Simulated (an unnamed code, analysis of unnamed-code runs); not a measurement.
# The vacancy V_Mg in MgS (Fm-3m) at charge −1

One charge state (−1) of a vacancy in MgS (Fm-3m), run in a cell of 54 host atoms with 1 Mg taken out.

Calculated with the unnamed code; plane-wave PAW DFT, PBEsol; relaxation and single points of a defect supercell at fixed charge in a uniform background.

## 1. Set-up

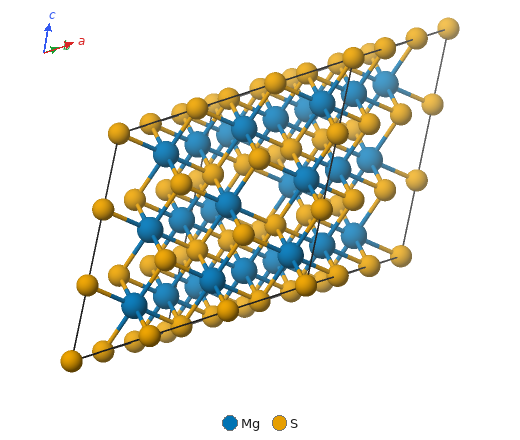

Start, viewed slightly off an axis; magnesium blue, sulfur orange. Bonds to atoms that aren't drawn are left out. Some periodic images of atoms are drawn too.

The cell holds 53 atoms: 26 Mg and 27 S. Its edges and angles: a = 10.992 Å, b = 10.992 Å, c = 10.992 Å, α = 60.0°, β = 60.0°, γ = 60.0°. It derives from MgS (space group Fm-3m). Nearest the centre at fractional (0.667, 0.667, 0.333): S28 at 2.59 Å, S32 at 2.59 Å, S44 at 2.59 Å, S46 at 2.59 Å, S34 at 2.59 Å, S50 at 2.59 Å, Mg49 at 3.66 Å, Mg47 at 3.66 Å. The cell carries charge −1.

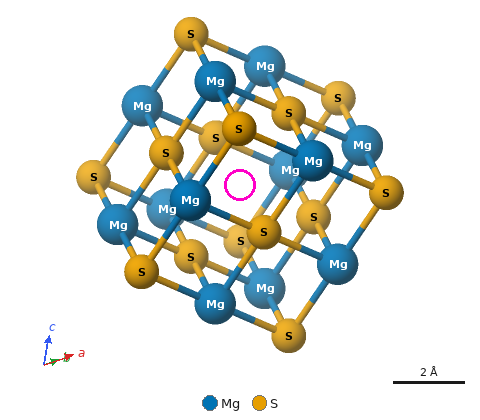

The atoms within 5 Å of the centre. A ring marks the centre wherever it is empty.

As a file:

```xyz
53
Lattice="0.0000 7.7729 7.7729 7.7729 0.0000 7.7729 7.7729 7.7729 0.0000" Properties=species:S:1:pos:R:3 pbc="T T T"
Mg    0.0000    0.0000    0.0000
S     2.5910    2.5910    2.5910
Mg    2.5910    2.5910    0.0000
S     5.1819    5.1819    2.5910
Mg    5.1819    5.1819    0.0000
S     7.7729    7.7729    2.5910
Mg    2.5910    0.0000    2.5910
S     5.1819    2.5910    5.1819
Mg    5.1819    2.5910    2.5910
S     7.7729    5.1819    5.1819
Mg    7.7729    5.1819    2.5910
S    10.3638    7.7729    5.1819
Mg    5.1819    0.0000    5.1819
S     7.7729    2.5910    7.7729
Mg    7.7729    2.5910    5.1819
S    10.3638    5.1819    7.7729
Mg   10.3638    5.1819    5.1819
S    12.9548    7.7729    7.7729
Mg    0.0000    2.5910    2.5910
S     2.5910    5.1819    5.1819
Mg    2.5910    5.1819    2.5910
S     5.1819    7.7729    5.1819
Mg    5.1819    7.7729    2.5910
S     7.7729   10.3638    5.1819
Mg    2.5910    2.5910    5.1819
S     5.1819    5.1819    7.7729
Mg    5.1819    5.1819    5.1819
S     7.7729    7.7729    7.7729
Mg    7.7729    7.7729    5.1819
S    10.3638   10.3638    7.7729
Mg    5.1819    2.5910    7.7729
S     7.7729    5.1819   10.3638
Mg    7.7729    5.1819    7.7729
S    10.3638    7.7729   10.3638
Mg   10.3638    7.7729    7.7729
S    12.9548   10.3638   10.3638
Mg    0.0000    5.1819    5.1819
S     2.5910    7.7729    7.7729
Mg    2.5910    7.7729    5.1819
S     5.1819   10.3638    7.7729
Mg    5.1819   10.3638    5.1819
S     7.7729   12.9548    7.7729
Mg    2.5910    5.1819    7.7729
S     5.1819    7.7729   10.3638
Mg    5.1819    7.7729    7.7729
S     7.7729   10.3638   10.3638
Mg    7.7729   10.3638    7.7729
S    10.3638   12.9548   10.3638
Mg    5.1819    5.1819   10.3638
S     7.7729    7.7729   12.9548
S    10.3638   10.3638   12.9548
Mg   10.3638   10.3638   10.3638
S    12.9548   12.9548   12.9548
```

Screening for the image-charge correction: ε∞ = 5.53, ε0 = 14.81, from a response run on this crystal (DFPT, PBEsol) at that run's own cell.

The cell's shortest repeat is 11.0 Å.

Spin is on, and the cell's moment is fixed at 1 μB.

## 2. Relaxing the atoms, PBEsol

Random displacements of about 0.05 Å break the site symmetry at the start, so that the relaxation can reach a distorted minimum if there is one. Forces are taken at the zone centre alone. The cell holds 1 electron more than the neutral one, with a uniform background that keeps it neutral on the whole. The electron count is odd, so at least one spin is unpaired; this run locks the moment at 1 μB.

qm1_M1.relax_smeared/input.yaml

```yaml
crystal:
  lattice:
    - [0.0, 2.59095128, 2.59095128]
    - [2.59095128, 0.0, 2.59095128]
    - [2.59095128, 2.59095128, 0.0]
  atoms:
    - { symbol: Mg, position: [0.0, 0.0, 0.0] }
    - { symbol: S, position: [0.5, 0.5, 0.5] }
  supercell: [3, 3, 3]
  defects: [{ vacancy: 50 }]
total_charge: -1
basis:
  ecutwfc: 420
  xc_grid: 2
hamiltonian:
  xc: pbesol
kpoints:
  mp_grid: { grid: [1, 1, 1] }
magnetization:
  spin_polarized: true
  initial_magnetization: 1
  spin_locking: { lock_magnetization: hard }
scf:
  occupations: { method: fermi_dirac, width: 0.01 }
  max_iter: 100
output:
  forces: true
  charged_corrections: { epsilon: 5.53, static_epsilon: 14.81 }
relax:
  f_tol: 0.01
  max_steps: 80
  random_displacement: { amplitude: 0.05, seed: 6245 }
checkpoint:
  write: "../qm1_M1.relax_smeared.run"
  compress: false
  write_wavefunctions: true
  write_every: 100000
```

On the command line:

```console
$ dft run input.yaml --threads 4 --pin off --max-ram 7536MiB --backend cpu --events-out ev --progress --plain --runs-dir out
```

Numbers of over 12 decimals in the logs are rounded to 6 here.

The log of the run:

```text
[... repeated set-up lines and file paths are left out, and long positions are rounded to six places ...]
Engine: dft, aarch64-unknown-linux-gnu
Pseudopotentials: kind: paw
Pseudopotential: Mg, paw, valence charge 10, recommended cutoff 420 eV (normal), Mg.paw
Pseudopotential: S, paw, valence charge 6, recommended cutoff 420 eV (normal), S.paw
Functional definition: PBEsol
  exchange = pbesol_x
  correlation = pbesol_c
Crystal: 53 atoms, lattice volume = 939.229 Å³
Basis set: ecut = 420 eV, 18197 PW (Γ), exchange–correlation on 150×150×150 points (8 copies of the dense FFT grid, shifted against one another)
Bands: 265, of which v1, the nominal top of the filled ones, is band 212 counted from 1 (211 counted from 0)
Symmetry: 1 space group operations
k-points: 1
Non-local potential: Mg, projectors of the file, l = 0: 3, l = 1: 2, l = 2: 1
Non-local potential: S, projectors of the file, l = 0: 2, l = 1: 2, l = 2: 2
PAW form: soft (Blöchl's): semilocal exchange-correlation on the pseudo side does not see the compensation charge
PAW frozen core: Mg, regenerated for the run's functional, and the local potential with it (the file was generated under x = pbe(κ = 0.804, μ = 0.219515), c = pbe(β = 0.066725))
PAW frozen core: S, regenerated for the run's functional, and the local potential with it (the file was generated under x = pbe(κ = 0.804, μ = 0.219515), c = pbe(β = 0.066725))
PAW one-centre angular grid: Mg, 110 points (default); XC on 64 Gauss nodes
PAW one-centre angular grid: S, 110 points (default); XC on 64 Gauss nodes
Initial density: superposition of atomic densities (chi_scale 0.1, normalization cell, long waves kept (reshape's long-wave potential 0.16 eV rms))
Starting moments: Σ|m| = 1 μB on 53 of 53 sites
Initial wavefunctions: pseudopotential atomic-orbital guess
Functional: x = pbesol(κ = 0.804, μ = 0.123457), c = pbesol(β = 0.046)
iter 1 solved again at ethr=1.97e-3 eV; its pass at ethr=3.10e-3 eV (dr2=8.33e0 eV) is discarded
SCF iter   1: F=—  HF=-73667.794931 eV  |F-HF|=—  |Δ(HF+E_count)|=         —  Δρ=1.72e-2 (↑1.55e-2 ↓1.72e-2)  dr2=8.31e0  dr2_m=4.42e-2  M=1.000 μB ∫|m|=1.012 μB  β_m=0.30  ethr=1.97e-3  ⟨swp⟩=15.5  Hψ=5445  notcnv=0  defer=8
preconditioner: auto → Kerker (q_TF=auto, 2.389 Å⁻¹)  [metal: Δε(μ)=0.010 eV  Ē_g=9.997 eV  σ=0.010 eV  W_gap=0.23  n_scr=180 (ndim 8)  ℏωp=17.8 eV  f_vac=0.001  D(μ)=54.28/eV (n_scr^D=536)]
spin=Collinear: Kerker preconditioning applied to the charge; magnetization (m = ρ↑ − ρ↓) channel mixes plain (no charge-response kernel on spin).
SCF iter   2: F=—  HF=-73667.142362 eV  |F-HF|=—  |Δ(HF+E_count)|=   6.53e-1  Δρ=1.26e-2 (↑1.16e-2 ↓1.26e-2)  dr2=4.72e0  dr2_m=1.93e-2  M=1.000 μB ∫|m|=1.009 μB  β_m=0.65  ethr=1.96e-3  ⟨swp⟩=2.0  Hψ=610  notcnv=0  defer=21
SCF iter   3: F=—  HF=-73666.907378 eV  |F-HF|=—  |Δ(HF+E_count)|=   2.35e-1  Δρ=3.23e-3 (↑1.93e-3 ↓3.23e-3)  dr2=3.29e-1  dr2_m=1.45e-2  M=1.000 μB ∫|m|=1.034 μB  β_m=0.70  ethr=1.11e-3  ⟨swp⟩=3.5  Hψ=738  notcnv=0  defer=31
SCF iter   4: F=—  HF=-73666.922362 eV  |F-HF|=—  |Δ(HF+E_count)|=   1.50e-2  Δρ=1.92e-3 (↑8.11e-4 ↓1.92e-3)  dr2=1.13e-1  dr2_m=6.46e-3  M=1.000 μB ∫|m|=1.038 μB  β_m=0.70  ethr=7.77e-5  ⟨swp⟩=2.0  Hψ=708  notcnv=0  defer=92
SCF iter   5: F=—  HF=-73666.924806 eV  |F-HF|=—  |Δ(HF+E_count)|=   2.44e-3  Δρ=8.92e-4 (↑3.80e-4 ↓8.92e-4)  dr2=2.82e-2  dr2_m=1.36e-3  M=1.000 μB ∫|m|=1.039 μB  β_m=0.75  ethr=2.68e-5  ⟨swp⟩=2.0  Hψ=583  notcnv=0  defer=92
SCF iter   6: F=—  HF=-73666.925571 eV  |F-HF|=—  |Δ(HF+E_count)|=   7.64e-4  Δρ=3.77e-4 (↑2.23e-4 ↓3.77e-4)  dr2=8.30e-3  dr2_m=1.93e-4  M=1.000 μB ∫|m|=1.038 μB  β_m=0.82  ethr=6.66e-6  ⟨swp⟩=2.0  Hψ=583  notcnv=0  defer=92
SCF iter   7: F=—  HF=-73666.926065 eV  |F-HF|=—  |Δ(HF+E_count)|=   4.95e-4  Δρ=1.39e-4 (↑1.01e-4 ↓1.39e-4)  dr2=2.52e-3  dr2_m=2.07e-5  M=1.000 μB ∫|m|=1.039 μB  β_m=0.91  ethr=1.96e-6  ⟨swp⟩=2.0  Hψ=580  notcnv=0  defer=92
SCF iter   8: F=—  HF=-73666.926216 eV  |F-HF|=—  |Δ(HF+E_count)|=   1.51e-4  Δρ=1.65e-4 (↑4.83e-5 ↓1.65e-4)  dr2=1.27e-3  dr2_m=5.28e-5  M=1.000 μB ∫|m|=1.039 μB  β_m=0.85  ethr=5.95e-7  ⟨swp⟩=2.0  Hψ=612  notcnv=0  defer=92
SCF iter   9: F=—  HF=-73666.926063 eV  |F-HF|=—  |Δ(HF+E_count)|=   1.53e-4  Δρ=9.54e-5 (↑3.13e-5 ↓9.54e-5)  dr2=3.75e-4  dr2_m=1.85e-5  M=1.000 μB ∫|m|=1.039 μB  β_m=0.83  ethr=3.01e-7  ⟨swp⟩=2.0  Hψ=658  notcnv=0  defer=92
SCF iter  10: F=—  HF=-73666.926046 eV  |F-HF|=—  |Δ(HF+E_count)|=   1.71e-5  Δρ=2.36e-5 (↑1.67e-5 ↓2.36e-5)  dr2=8.55e-5  dr2_m=6.66e-7  M=1.000 μB ∫|m|=1.039 μB  β_m=0.92  ethr=8.85e-8  ⟨swp⟩=2.0  Hψ=618  notcnv=0  defer=92
SCF iter  11: F=—  HF=-73666.926033 eV  |F-HF|=—  |Δ(HF+E_count)|=   1.34e-5  Δρ=2.33e-5 (↑8.10e-6 ↓2.33e-5)  dr2=2.55e-5  dr2_m=1.05e-6  M=1.000 μB ∫|m|=1.039 μB  β_m=0.96  ethr=2.02e-8  ⟨swp⟩=2.0  Hψ=575  notcnv=0  defer=92
SCF iter  12: F=—  HF=-73666.926028 eV  |F-HF|=—  |Δ(HF+E_count)|=   4.70e-6  Δρ=1.66e-5 (↑5.02e-6 ↓1.66e-5)  dr2=8.54e-6  dr2_m=5.55e-7  M=1.000 μB ∫|m|=1.039 μB  β_m=0.92  ethr=6.03e-9  ⟨swp⟩=2.0  Hψ=611  notcnv=0  defer=92
SCF iter  13: F=—  HF=-73666.926027 eV  |F-HF|=—  |Δ(HF+E_count)|=   1.23e-6  Δρ=1.22e-5 (↑2.66e-6 ↓1.22e-5)  dr2=4.48e-6  dr2_m=3.09e-7  M=1.000 μB ∫|m|=1.039 μB  β_m=0.86  ethr=2.02e-9  ⟨swp⟩=2.0  Hψ=611  notcnv=0  defer=92
SCF iter  14: F=—  HF=-73666.926026 eV  |F-HF|=—  |Δ(HF+E_count)|=   1.64e-7  Δρ=8.99e-6 (↑1.88e-6 ↓8.99e-6)  dr2=2.18e-6  dr2_m=1.73e-7  M=1.000 μB ∫|m|=1.039 μB  β_m=0.81  ethr=5.91e-10  ⟨swp⟩=3.0  Hψ=1136  notcnv=0
SCF iter  15: F=—  HF=-73666.926026 eV  |F-HF|=—  |Δ(HF+E_count)|=   6.72e-8  Δρ=3.64e-6 (↑9.61e-7 ↓3.64e-6)  dr2=3.92e-7  dr2_m=2.76e-8  M=1.000 μB ∫|m|=1.039 μB  β_m=0.90  ethr=5.16e-10  ⟨swp⟩=3.0  Hψ=1090  notcnv=0
SCF iter  16: F=-73666.926026 eV  HF=-73666.926026 eV  |F-HF|=3.11e-8  |Δ(HF+E_count)|=   1.80e-8  Δρ=7.73e-7 (↑3.95e-7 ↓7.73e-7)  dr2=4.44e-8  dr2_m=9.91e-10  M=1.000 μB ∫|m|=1.039 μB  ethr=9.26e-11  ⟨swp⟩=2.5  Hψ=1035  notcnv=0
SCF 1 converged in 16 iterations: F = -73666.926026 eV  dr2 = 4.44e-8
  greatest PAW one-centre occupation: 1.000 electrons in one spin orbital (limit 2), on the Mg atom at site 0 (counted from 0), in its partial waves of l = 0
relax step   1: F+E_penalty+E_count = -73666.92602634 eV  Δ(F+E_penalty+E_count) = +0.000e0 eV  max|allowed force component| = 9.300e-1 eV/Å  Δτ_max = 0.0000 Å  (16 SCF iters, dr2 threshold 2.50e-6 eV, accepted)
[... the SCF cycles and remarks between the steps are left out from here to the last step ...]
relax step   2: F+E_penalty+E_count = -73667.60447849 eV  Δ(F+E_penalty+E_count) = -6.785e-1 eV  max|allowed force component| = 2.004e-1 eV/Å  Δτ_max = 0.1966 Å  (7 SCF iters, dr2 threshold 5.41e-5 eV, accepted)
relax step   3: F+E_penalty+E_count = -73667.69835709 eV  Δ(F+E_penalty+E_count) = -9.388e-2 eV  max|allowed force component| = 4.159e-2 eV/Å  Δτ_max = 0.0553 Å  (6 SCF iters, dr2 threshold 2.51e-6 eV, accepted)
relax step   4: F+E_penalty+E_count = -73667.69927074 eV  Δ(F+E_penalty+E_count) = -9.136e-4 eV  max|allowed force component| = 5.650e-3 eV/Å  Δτ_max = 0.0072 Å  (6 SCF iters, dr2 threshold 1.08e-7 eV, accepted)
iter 1 solved again at ethr=3.89e-12 eV; its pass at ethr=3.10e-3 eV (dr2=1.64e-8 eV) is discarded
SCF iter   1: F=—  HF=-73667.699271 eV  |F-HF|=—  |Δ(HF+E_count)|=         —  Δρ=7.25e-7 (↑3.91e-7 ↓7.25e-7)  dr2=1.66e-8  dr2_m=6.34e-10  M=1.000 μB ∫|m|=1.038 μB  β_m=0.30  ethr=3.89e-12  ⟨swp⟩=1.0  Hψ=1472  notcnv=0  defer=92
SCF iter   2: F=-73667.699271 eV  HF=-73667.699271 eV  |F-HF|=1.47e-9  |Δ(HF+E_count)|=  9.02e-10  Δρ=3.88e-7 (↑2.83e-7 ↓3.88e-7)  dr2=6.11e-9  dr2_m=1.23e-10  M=1.000 μB ∫|m|=1.038 μB  ethr=3.89e-12  ⟨swp⟩=2.0  Hψ=917  notcnv=0
SCF 5 converged in 2 iterations: F = -73667.699271 eV  dr2 = 6.11e-9
relax step   5: F+E_penalty+E_count = -73667.69927075 eV  Δ(F+E_penalty+E_count) = -5.501e-9 eV  max|allowed force component| = 5.643e-3 eV/Å  Δτ_max = 0.0000 Å  (2 SCF iters, accepted)
NSCF: frozen V_eff on 1 k-points
the band table was solved once a step of the walk had ended and its energy, with any forces and stress, was formed, with the checks that follow a solve (2074 applications of the Hamiltonian). They found nothing against the state; [...]
SCF converged after 2 iterations
Magnetization: 1.0000 μB (212.0000 up, 211.0000 down)
Absolute magnetization: 1.0373 μB (∫|ρ↑−ρ↓|, with the PAW one-centre terms)
Spin contamination: 0.0001 ħ² per cell (⟨S²⟩ above its minimum at these occupations)
Per-site moments (μB) at R_I (Å): [(0.00106306, 1.020350), (0.024576, 1.065229), (0.000493083, 1.065256), [... 50 left out ...]
Free energy (F): -73667.699271 eV
Harris-Foulkes:  -73667.699271 eV  (|F-HF|=1.47e-9)
Internal energy: -73667.680176 eV  (E = F + TS)
E sigma→0 (E₀):  -73667.689723 eV
Entropy (-TS):   -0.019095 eV (-0.360 meV/atom)
Fermi energy:    6.429939 (↑ 8.182719, ↓ 6.429939) eV
--- Per-component energies (eV) ---
  E_band       = -8624.066347
  E_kinetic    = 4958.515237
  E_local      = -44121.545882  (includes V_loc(G=0)·N_el)
  E_nonlocal   = 3256.692467
  E_hartree    = 15762.298748
  E_xc         = -3396.726219
  E_vxc        = -3399.646754  (∫ρ·V_xc dr)
  E_paw        = -23092.394591  (= ΣΔE_a)
  E_vpaw       = -842.678511  (= ΣTr[D̂ρ^β])
  E_aug_tail   = -0.000055  (compensation charges beyond the density's cutoff)
  E_ewald      = -27037.722931
  E_core_change = 3.203050  (= ΣΔE_core)
  E_smearing   = -0.019095  (= −TS)
  E_closure    = 0.000000  (closes the sum)
  E_deformation_potential = -13.403341  (in the stress; not in F)
  Σ components = -73667.699271   (vs F -73667.699271, Δ=0.00e0)
--- Forces (eV/Å), atoms counted from 1 ---
  atom   1  Mg     0.00032839     0.00170122    -0.00455768
  atom   2  S      0.00078090    -0.00025452    -0.00002093
  [... 25 atoms left out ...]
  atom  28  S      0.00036628     0.00091587     0.00033669
  [... 3 atoms left out ...]
  atom  32  S     -0.00041568     0.00003540     0.00046152
  [... 1 atom left out ...]
  atom  34  S     -0.00247828     0.00163081     0.00041591
  [... 9 atoms left out ...]
  atom  44  S      0.00172353    -0.00008401     0.00069403
  atom  45  Mg     0.00063717    -0.00095706     0.00084404
  atom  46  S      0.00116041    -0.00271023    -0.00022909
  atom  47  Mg    -0.00003993    -0.00225700    -0.00044376
  [... 1 atom left out ...]
  atom  49  Mg     0.00364189     0.00149314     0.00001246
  atom  50  S      0.00029590     0.00012167    -0.00059174
  [... 1 atom left out ...]
  atom  52  Mg     0.00031713    -0.00118477    -0.00015069
  [... 1 atom left out ...]
  max |Σ_I F_I| component: 4.43e-6 eV/Å
--- Charged-cell corrections in eV (Makov–Payne, q = -1.000 e, ε = 14.810) ---
  F (periodic)     = -73667.699271  (uncorrected; the corrections below are reported, never added to it)
  E_corr1          = +0.143378  (monopole, q²α_M/2εL)
  F Makov-Payne    = -73667.555893  (F + E_corr1; no measured alignment; for a localised charge, not one spread in a band: unchecked)
  no potential alignment in this run, which stands beside a crystal: run the host's input off dft write-host-input, and read the two finished runs by dft place-levels (neither reads a slab, a wire or a sheet, whose cell leaves a vacuum)
--- Band table (eV) ---
  k-point 0 ↑: bands = ["-68.2670", "-68.2669", "-68.2668", "-68.2667", [... 257 left out ...] "13.9142", "13.9144", "13.9145", "13.9990"]
  k-point 0 ↓: bands = ["-68.2669", "-68.2668", "-68.2667", "-68.2666", [... 257 left out ...] "13.9281", "13.9283", "13.9284", "14.0129"]
--- Relaxed structure (5 steps of the walk, 5 accepted, 0 SCFs on fresh bases) ---
  F+E_penalty+E_count = -73667.69927075 eV   max|allowed force component| = 5.643e-3 eV/Å
  atoms:
    - { symbol: Mg, position: [-0.000994, -0.000249, 0.000486] }
    - { symbol: S, position: [0.166175, 0.166846, 0.168629] }
    [... 25 atoms left out ...]
    - { symbol: S, position: [0.492412, 0.493101, 0.507157] }
    [... 3 atoms left out ...]
    - { symbol: S, position: [0.492409, 0.840605, 0.159654] }
    [... 1 atom left out ...]
    - { symbol: S, position: [0.492352, 0.840655, 0.507210] }
    [... 9 atoms left out ...]
    - { symbol: S, position: [0.839941, 0.493056, 0.159635] }
    - { symbol: Mg, position: [0.666168, 0.339734, 0.333416] }
    - { symbol: S, position: [0.839980, 0.493040, 0.507213] }
    - { symbol: Mg, position: [0.666195, 0.339744, 0.660512] }
    [... 1 atom left out ...]
    - { symbol: Mg, position: [0.666179, 0.666829, 0.006250] }
    - { symbol: S, position: [0.839924, 0.840600, 0.159652] }
    [... 1 atom left out ...]
    - { symbol: Mg, position: [0.666181, 0.666839, 0.660493] }
    [... 1 atom left out ...]
```

Elapsed: 48 s, on 4 threads of Arm Neoverse V2, shared host; peak memory 1.7 GiB; 2.9 min of CPU time.

Step by step:

| step | energy less that of the first step (eV) | largest force component (eV/Å) |
| --- | --- | --- |
| 1 | 0.0000 | 0.9300 |
| 2 | -0.6785 | 0.2004 |
| 3 | -0.7723 | 0.0416 |
| 4 | -0.7732 | 0.0056 |
| 5 | -0.7732 | 0.0056 |

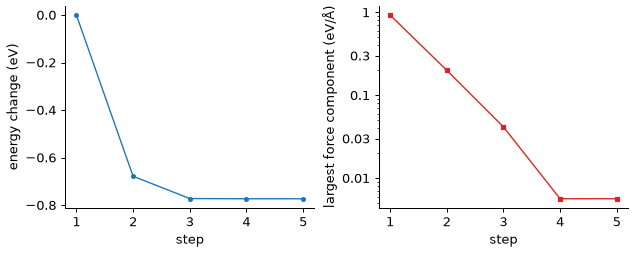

Energy and largest force along the relaxation.

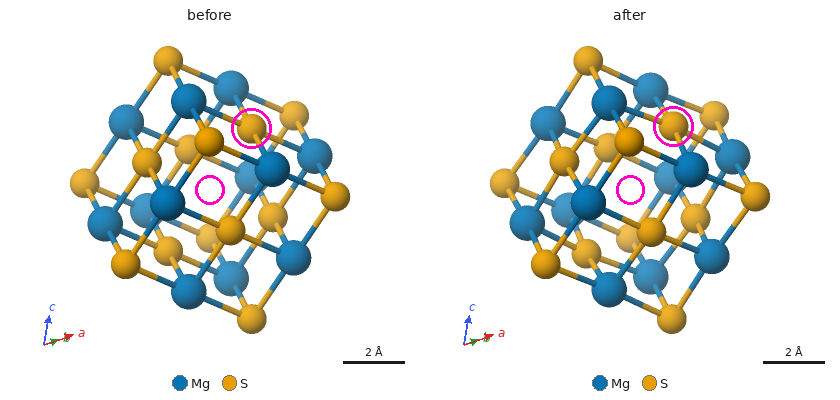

Before and after: the atoms that start within 5 Å of the centre. S46, which moves most, is ringed if it is among them. A ring with no atom in it marks the empty centre.

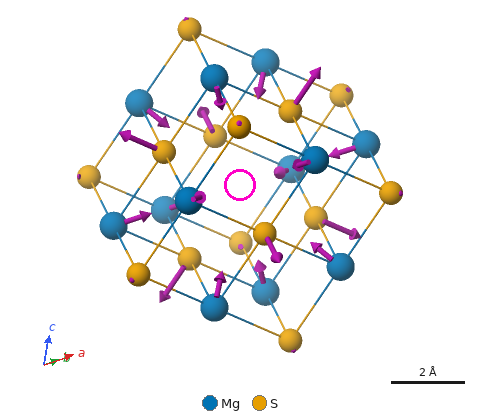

Displacements in the relaxation from the typed sites near the centre, exaggerated, the mean shift taken out; the longest in the cell stands for 0.11 Å. A ring marks the centre wherever it is empty.

The atoms that moved most (Å, from the sites as typed, ahead of the random displacement, the mean shift of all atoms taken out):

| atom | dx | dy | dz | length |
| --- | --- | --- | --- | --- |
| S46 | 0.000 | 0.111 | 0.000 | 0.111 |
| S34 | 0.111 | 0.000 | 0.000 | 0.111 |
| S44 | -0.111 | 0.000 | 0.000 | 0.111 |
| S50 | 0.000 | 0.000 | 0.110 | 0.110 |
| S28 | 0.000 | 0.000 | -0.110 | 0.110 |
| S32 | 0.000 | -0.110 | 0.000 | 0.110 |
| Mg9 | 0.049 | -0.048 | 0.000 | 0.069 |
| Mg39 | -0.049 | 0.000 | -0.049 | 0.069 |

The largest force component ends at 0.0056 eV/Å, within the tolerance of 0.01 eV/Å. The energy fell by 0.77 eV, counted from the randomly displaced start.

Neighbours of the ideal centre at the end:

| atom | distance (Å) |
| --- | --- |
| S50 | 2.699 |
| S46 | 2.699 |
| S44 | 2.700 |
| S28 | 2.704 |
| S34 | 2.704 |
| S32 | 2.704 |
| Mg15 | 3.591 |
| Mg9 | 3.591 |
| Mg13 | 3.592 |
| Mg52 | 3.595 |
| Mg39 | 3.595 |
| Mg47 | 3.595 |
| Mg45 | 3.596 |
| Mg37 | 3.597 |
| Mg49 | 3.597 |
| Mg35 | 3.599 |

[end of part 1 of 2]

[Logs are printed without paths, hosts, clocks, repeated set-up lines and the standing remarks that a program may print on its own settings, such as how far it seeks lower states.]

[Hosts, paths, dates, database ids (printed as entryN), source tags and the programs' standing remarks are cut or masked in the printed files.]

[A defect's name tells the site on which it was built; relaxed atoms can leave that site.]

[For some hosts the program warned that the k-mesh of the response run may be too coarse for force constants and the static dielectric constant; such warnings are not shown here.]
